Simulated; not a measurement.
# Where Ga_N puts its levels in the gap of GaN (F-43m), part 2 of 2

Charge states of Ga_N in GaN (F-43m), set against the band edges. Model: a cell of 54 host atoms with 1 N taken out and 1 Ga put in.

Place-levels on r2SCAN runs: charge-transition levels and formation energies with image-charge correction and potential alignment at the atomic sites; PAW set soft_1.

So far: The structure; The runs of each charge state.

## Step 3: Placing the levels, r2SCAN

A charged cell interacts with its images and the background, and its potential has another zero than the host's. place-levels removes the first by a point-charge model, screened by the static dielectric constant since the ions have relaxed around the charge, and the second by comparing potentials at atoms far from the defect.

The host is a run of the defect-free crystal in the same cutoffs, grids and k-points, so that basis and sampling errors cancel in part in the differences. The host is run in a cell of 2 atoms on a matching mesh. Its band edges are searched through the zone by a band path, so the gap is smaller than, or equal to, that on the mesh. Chemical potentials are energies per atom of N (N2 molecule) and Ga (alpha-Ga (Cmce)), run with the same functional and cutoff.

Input file levels.point.yaml:

```yaml
host:
  run: host.point.run
states: [qm2.point.run, qm1_M1.point.run, q0.point.run, qp1_M1.point.run, qp2.point.run, qm2_M2.point.run, q0_M2.point.run, qp2_M2.point.run]
geometry_from:
  qm2.point.run: qm2.relax.run
  qm1_M1.point.run: qm1_M1.relax.run
  q0.point.run: q0.relax_smeared.run
  qp1_M1.point.run: qp1_M1.relax.run
  qp2.point.run: qp2.relax.run
  qm2_M2.point.run: qm2_M2.relax.run
  q0_M2.point.run: q0_M2.relax.run
  qp2_M2.point.run: qp2_M2.relax.run
  host.point.run: host.relax.run
chemical_potentials:
  "N":
    energy: -384.814403
    dataset: "<sha256 of the dataset>"
  Ga:
    energy: -3790.270342
    dataset: <sha256 of the dataset>
epsilon: 6.0
static_epsilon: 10.56
vertical:
  - { from: qm2.point.run, to: qm2.point_neutral.run }
  - { from: qm1_M1.point.run, to: qm1_M1.point_neutral.run }
  - { from: qp1_M1.point.run, to: qp1_M1.point_neutral.run }
  - { from: qp2.point.run, to: qp2.point_neutral.run }
  - { from: qm2_M2.point.run, to: qm2_M2.point_neutral.run }
  - { from: qp2_M2.point.run, to: qp2_M2.point_neutral.run }
```

The run is started by

```bash
> dft place-levels levels.point.yaml -- --threads 4 --pin off --max-ram 15073MiB
```

The log of the run:

```text
[... repeated set-up lines and file paths are left out, and long positions are rounded to six places ...]
(+2/+1) 0.841 eV above the valence edge, 1.327 eV under the conduction edge
(+1/0) 1.469 eV above the valence edge, 0.699 eV under the conduction edge
(0/-1) 2.213 eV above the valence edge (+2.318 eV without the band-filling correction), in the conduction band; not on the lower envelope
(-1/-2) 2.168 eV above the valence edge (+2.985 eV without the band-filling correction), 0.000 eV under the conduction edge; not on the lower envelope
(0/-2) 2.191 eV above the valence edge (+2.652 eV without the band-filling correction), in the conduction band: charges between them are lowest nowhere
formation energy of charge +2: +5.304 eV with the Fermi level at the valence edge
formation energy of charge +1: +6.146 eV with the Fermi level at the valence edge
formation energy of charge 0: +7.614 eV with the Fermi level at the valence edge
formation energy of charge -1: +9.827 eV with the Fermi level at the valence edge
formation energy of charge -2: +11.996 eV with the Fermi level at the valence edge
vertical -2 to 0: no energy, since no alignment is typed
  the change from vertical[0].from (qm2.point.run) to vertical[0].to (qm2.point_neutral.run): by its potential at epsilon 6 it stands at 0.415 0.414 0.415, with an rms radius of about 1.9 Å (1.1 1.1 1.1 Å across the planes of the cell's vectors); [...]
vertical -1 to 0: no energy, since no alignment is typed
  the change from vertical[1].from (qm1_M1.point.run) to vertical[1].to (qm1_M1.point_neutral.run): by its potential at epsilon 6 it stands at 0.414 0.421 0.411, with an rms radius of about 2.0 Å (1.1 1.3 1.0 Å across the planes of the cell's vectors); [...]
vertical +1 to 0: no energy, since no alignment is typed
  the change from vertical[2].from (qp1_M1.point.run) to vertical[2].to (qp1_M1.point_neutral.run): by its potential at epsilon 6 it stands at 0.405 0.405 0.405, with an rms radius of about 1.3 Å (0.7 0.7 0.7 Å across the planes of the cell's vectors); [...]
vertical +2 to 0: no energy, since no alignment is typed
  the change from vertical[3].from (qp2.point.run) to vertical[3].to (qp2.point_neutral.run): by its potential at epsilon 6 it stands at 0.404 0.404 0.404, with an rms radius of about 1.7 Å (1.0 1.0 1.0 Å across the planes of the cell's vectors); [...]
vertical -2 to 0: no energy, since no alignment is typed
  the change from vertical[4].from (qm2_M2.point.run) to vertical[4].to (qm2_M2.point_neutral.run): by its potential at epsilon 6 it stands at 0.398 0.397 0.394, with an rms radius of about 3.1 Å (1.8 1.8 1.8 Å across the planes of the cell's vectors); [...]
vertical +2 to 0: no energy, since no alignment is typed
  the change from vertical[5].from (qp2_M2.point.run) to vertical[5].to (qp2_M2.point_neutral.run): by its potential at epsilon 6 it stands at 0.403 0.402 0.406, with an rms radius of about 1.6 Å (0.9 0.9 1.0 Å across the planes of the cell's vectors); [...]
  edges by r2scan, gap 2.168 eV; the host is sampled to repeats of 19.08 Å
  the defect's cells are sampled to repeats of 19.08 Å, like sampling
  charge +2: -116181.2095 eV with its correction of +1.211 eV, at epsilon 10.56, aligned at sites: +0.1420 eV, mean over 19 atomic sites at or beyond 4.77 Å from the defect at [0.4167, 0.4167, 0.4167], with +0.000000 for the charge's moments and without [...]
  states[7] (qp2_M2.point.run): levels filled in part (TS 0.003 eV): its energy is of no whole electron's
  charge +1: -116170.9186 eV with its correction of +0.403 eV, at epsilon 10.56, aligned at sites: +0.1717 eV, mean over 19 atomic sites at or beyond 4.77 Å from the defect at [0.4167, 0.4167, 0.4167], with +0.000000 for the charge's moments and without [...]
  charge 0: +0.000 eV for its dipole among its images, +0.000 omitted
  charge -1: -116148.2326 eV with its correction of +0.022 eV, at epsilon 10.56, aligned at sites: +0.2097 eV, mean over 19 atomic sites at or beyond 4.77 Å from the defect at [0.4167, 0.4167, 0.4167], with +0.000000 for the charge's moments and without [...]
  charge -2: -116135.7978 eV with its correction of +0.481 eV, at epsilon 10.56, aligned at sites: +0.2227 eV, mean over 19 atomic sites at or beyond 4.77 Å from the defect at [0.4167, 0.4167, 0.4167], with +0.000000 for the charge's moments and without [...]
  charge +2: states[4] (qp2.point.run) stands 0.032 eV higher, with a moment of 0.00 μB against 2.00
  charge 0: states[2] (q0.point.run) stands 0.166 eV higher, with a moment of 0.00 μB against 2.00
  charge -2: states[5] (qm2_M2.point.run) stands 1.061 eV higher, with a moment of 2.00 μB against 0.00
  states[5] (qm2_M2.point.run): levels filled in part (TS 0.003 eV): its energy is of no whole electron's
  of states[7] (qp2_M2.point.run): it parts from the run that its charge is read beside by 2 carriers, of which the mean alone is read, by its potential at epsilon 6, taken for that of held ions (one typed too small widens it): that is narrow, but one of them [...]
  of states[3] (qp1_M1.point.run): its alignment with the host at atomic sites is doubtful: the mean over the far sites moves by -0.0942 eV from their farther parts to their nearer, more than 0.05 eV. [...]
  of states[6] (q0_M2.point.run): stability_check_not_made
  of states[1] (qm1_M1.point.run): a band-filling correction moves a carrier to the host's band edge, which changes its energy by -0.105 eV; [...]
  of states[0] (qm2.point.run): it parts from the run that its charge is read beside by 2 carriers, of which the mean alone is read, by its potential at epsilon 6, taken for that of held ions (one typed too small widens it): that is narrow, but one of them [...]
  of states[4] (qp2.point.run): it parts from the run that its charge is read beside by 2 carriers, of which the mean alone is read, by its potential at epsilon 6, taken for that of held ions (one typed too small widens it): that is narrow, but one of them [...]
  of states[5] (qm2_M2.point.run): it parts from the run at its places by a charge that spreads by about 1.8 Å along one vector (1.3 Å or more is wide), by its potential at epsilon 6, taken for that of held ions (one typed too small widens it), where the cell [...]
  of vertical[0].from (qm2.point.run): it parts from the run that its charge is read beside by 2 carriers, of which the mean alone is read, by its potential at epsilon 6, taken for that of held ions (one typed too small widens it): that is narrow, but one of [...]
  vertical[0].to (qm2.point_neutral.run): levels filled in part (TS 0.019 eV): its energy is of no whole electron's
  of vertical[1].from (qm1_M1.point.run): stability_check_not_made; of the run under geometry_from: band_overlap_at_count
  vertical[1].to (qm1_M1.point_neutral.run): levels filled in part (TS 0.009 eV): its energy is of no whole electron's
  of vertical[2].from (qp1_M1.point.run): stability_check_not_made
  vertical[2].to (qp1_M1.point_neutral.run): levels filled in part (TS 0.018 eV): its energy is of no whole electron's
  of vertical[3].from (qp2.point.run): it parts from the run that its charge is read beside by 2 carriers, of which the mean alone is read, by its potential at epsilon 6, taken for that of held ions (one typed too small widens it): that is narrow, but one of [...]
  vertical[3].to (qp2.point_neutral.run): levels filled in part (TS 0.019 eV): its energy is of no whole electron's
  vertical[4].from (qm2_M2.point.run): levels filled in part (TS 0.003 eV): its energy is of no whole electron's
  of vertical[4].from (qm2_M2.point.run): its moments are held at its close (magnetization.spin_locking), by a field of 0.724 eV a Bohr magneton, and its energy and levels are of the state that this holds: a run that lets them go can end lower; [...]
  vertical[4].to (qm2_M2.point_neutral.run): levels filled in part (TS 0.009 eV): its energy is of no whole electron's
  vertical[5].from (qp2_M2.point.run): levels filled in part (TS 0.003 eV): its energy is of no whole electron's
  of vertical[5].from (qp2_M2.point.run): stability_check_not_made; of the run under geometry_from: band_overlap_at_count; [...]
  vertical[5].to (qp2_M2.point_neutral.run): levels filled in part (TS 0.007 eV): its energy is of no whole electron's
```

Wall time 0.88 s (4 threads of Arm Neoverse V1, shared host).

Levels between the charges placed, in eV above the valence top:

|  | gap (eV) | (+2/+1) | (+1/0) | (0/−1) | (−1/−2) |
| --- | --- | --- | --- | --- | --- |
| r2SCAN | 2.17 | 0.84 | 1.47 | 2.21 | 2.17 |

Corrections by state:

| charge | moment (μB) | image terms and alignment (eV) | band filling (eV) | ε used | over the lowest of its charge, as the program ranks them, band filling apart (eV) |
| --- | --- | --- | --- | --- | --- |
| +2 | 2.0 | 1.211 | - | 10.56 | 0.000 |
| +1 | 1.0 | 0.403 | - | 10.56 | 0.000 |
| 0 | 2.0 | 0.000 | - | - | 0.000 |
| −1 | 1.0 | 0.022 | -0.105 | 10.56 | 0.000 |
| −2 | 0.0 | 0.481 | -0.922 | 10.56 | 0.000 |
| +2 | 0.0 | 1.193 | - | 10.56 | 0.032 |
| 0 | 0.0 | 0.000 | - | - | 0.166 |
| −2 | 2.0 | 0.322 | - | 10.56 | 1.061 |

The charged structures listed were also run neutral, and place-levels reads from each pair, by the potential or the spins, how wide the charge is by which they differ; that can be the carrier of either run.

| charge | rms radius (Å) | spread where it is widest against the cell (Å) | wide from (Å) | reading |
| --- | --- | --- | --- | --- |
| +2 | 1.6 | 0.97 | 1.35 | narrow |
| +1 | 1.3 | 0.74 | 1.35 | narrow |
| −1 | 2.0 | 1.32 | 1.35 | narrow |
| −2 | 1.9 | 1.09 | 1.35 | narrow |

The neutral runs of these pairs need not share the spin of the lowest neutral state, and very wide values only mean spread over the cell.

From the program's caveats on the states, each cut to its opening words:

- charge +2 (2 μB), −2, +2: it parts from the run that its charge is read beside by 2 carriers, of which the mean alone is read, by its potential at epsilon 6, taken for that of held ions [...]
- charge +2 (2 μB): its alignment with the host at atomic sites is doubtful: the mean over the far sites moves by -0.2368 eV from their farther parts to their nearer, more than [...]
- charge +2 (2 μB), +1 (1 μB), 0 (2 μB), −1 (1 μB), −2 (2 μB): flagged: stability check not made
- charge +1 (1 μB): its alignment with the host at atomic sites is doubtful: the mean over the far sites moves by -0.0942 eV from their farther parts to their nearer, more than [...]
- charge −1 (1 μB): a band-filling correction moves a carrier to the host's band edge, which changes its energy by -0.105 eV
- charge −1 (1 μB): its alignment with the host at atomic sites is doubtful: the mean over the far sites moves by +0.1493 eV from their farther parts to their nearer, more than [...]
- charge −2: a band-filling correction moves a carrier to the host's band edge, which changes its energy by -0.922 eV
- charge −2: its alignment with the host at atomic sites is doubtful: the mean over the far sites moves by +0.2492 eV from their farther parts to their nearer, more than [...]
- charge +2: its alignment with the host at atomic sites is doubtful: the mean over the far sites moves by -0.2468 eV from their farther parts to their nearer, more than [...]
- charge −2 (2 μB): it parts from the run at its places by a charge that spreads by about 1.8 Å along one vector (1.3 Å or more is wide), by its potential at epsilon 6, taken for [...]
- charge −2 (2 μB): its alignment with the host at atomic sites is doubtful: the mean over the far sites moves by +0.1506 eV from their farther parts to their nearer, more than [...]
- charge −2 (2 μB): its moments are held at its close (magnetization.spin_locking), by a field of 0.724 eV a Bohr magneton, and its energy and levels are of the state that this [...]

Chemical potentials of the elements' reference phases, run alike. Formation energies (elemental references), with the Fermi level at the valence top and at the conduction bottom (gap 2.17 eV):

| charge | at valence top (eV) | at conduction bottom (eV) | correction included (eV) |
| --- | --- | --- | --- |
| +2 | 5.30 | 9.64 | 1.21 |
| +1 | 6.15 | 8.31 | 0.40 |
| 0 | 7.61 | 7.61 | 0.00 |
| −1 | 9.83 | 7.66 | -0.08 |
| −2 | 12.00 | 7.66 | -0.44 |

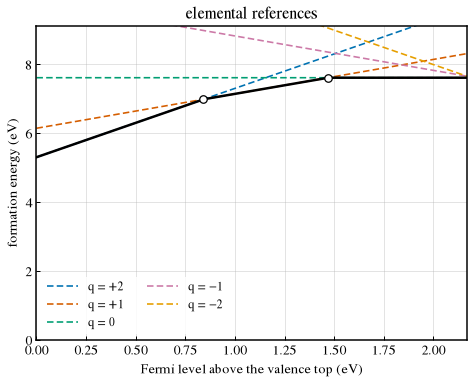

Formation energy against Fermi level; the thick line follows the lowest charge state and circles mark the transition levels.

## Step 4: A changed set-up

A choice is tested by changing it alone.

levels.try1.yaml is levels.point.yaml with these lines changed:

```diff
-epsilon: 6.0
-static_epsilon: 10.56
+epsilon: 7.98
+static_epsilon: 14.04
```

The run is started by

```bash
> dft place-levels levels.try1.yaml -- --threads 4 --pin off --max-ram 15073MiB
```

The log of the run:

```text
(+2/+1) 0.956 eV above the valence edge, 1.212 eV under the conduction edge
(+1/0) 1.507 eV above the valence edge, 0.661 eV under the conduction edge
[...]
formation energy of charge +2: +5.151 eV with the Fermi level at the valence edge
formation energy of charge +1: +6.107 eV with the Fermi level at the valence edge
formation energy of charge 0: +7.614 eV with the Fermi level at the valence edge
formation energy of charge -1: +9.827 eV with the Fermi level at the valence edge
formation energy of charge -2: +11.996 eV with the Fermi level at the valence edge
vertical -2 to 0: no energy, since no alignment is typed
vertical -1 to 0: no energy, since no alignment is typed
vertical +1 to 0: no energy, since no alignment is typed
vertical +2 to 0: no energy, since no alignment is typed
vertical -2 to 0: no energy, since no alignment is typed
vertical +2 to 0: no energy, since no alignment is typed
  edges by r2scan, gap 2.168 eV; the host is sampled to repeats of 19.08 Å
[... the lines on each state left out ...]
```

It took 0.89 s on 4 threads of Arm Neoverse V1, shared host.

The change: dielectric constants a third too high.

Levels in eV above the valence top; the changed ones are not the defect's:

|  | gap (eV) | (+2/+1) | (+1/0) | (0/−1) | (−1/−2) |
| --- | --- | --- | --- | --- | --- |
| changed | 2.17 | 0.96 | 1.51 | 2.21 | 2.17 |
| as set up | 2.17 | 0.84 | 1.47 | 2.21 | 2.17 |

The largest shift is 0.12 eV, band-filling terms included.

## Step 5: Outcome

```yaml
gap_of_the_host: 2.17 eV (r2SCAN)
level_plus_2_plus_1: 0.84 eV above the valence top
level_plus_1_over_0: 1.47 eV above the valence top
level_0_minus_1: 2.21 eV above the valence top, past the conduction bottom, not a change between lowest states (2.32 eV above the valence top without the band-filling term)
level_minus_1_minus_2: 2.17 eV above the valence top, at the conduction bottom, not a change between lowest states (2.99 eV above the valence top without the band-filling term)
lowest_of_the_charges_placed_just_above_the_valence_top_0p02_ev: +2
lowest_of_the_charges_placed_just_below_the_conduction_bottom_0p02_ev: 0
lowest_formation_energy_at_mid_gap_of_the_charges_run_elemental_references: 7.23 eV
```

What this shows: Of the charges placed (−2, −1, 0, +1 and +2), the lowest changes at 0.84 eV (+2/+1) and 1.47 eV (+1/0) above the valence top, in a gap of 2.17 eV. Charges above +2 were not placed, so these runs say nothing of levels that involve them. States placed: +2 at 2 μB and 0 μB; +1 at 1 μB; 0 at 2 μB and 0 μB; −1 at 1 μB; −2 at 0 μB and 2 μB. Other spin states or structures, where not listed, weren't placed. The program finds carriers beyond a band edge of the host and adds a band-filling term at charge −2 (-0.92 eV) and −1 (-0.10 eV); steps to such a charge show no bound level, and a defect level inside a band would be read the same way. The program doubts the alignment of potentials for at least one state, a sign that the cell is small. Limits: r2SCAN makes the gap too small and tends to spread out bound carriers; where a gas molecule sets a chemical potential or the host's formation energy, its binding is uncorrected; force components of up to 0.27 eV/Å remain in a run at the final settings.

[Logs are printed without paths, hosts, clocks, repeated set-up lines and the standing remarks that a program may print on its own settings, such as how far it seeks lower states.]

[Hosts, paths, dates, database ids (printed as entryN), source tags and the programs' standing remarks are cut or masked in the printed files.]

[Where a table of states has a column of steps, it counts the stored structures, which are thinned; the runs took as many ionic steps or more.]

[A defect's name tells the site on which it was built; relaxed atoms can leave that site.]

[For some hosts the program warned that the k-mesh of the response run may be too coarse for force constants and the static dielectric constant; such warnings are not shown here.]
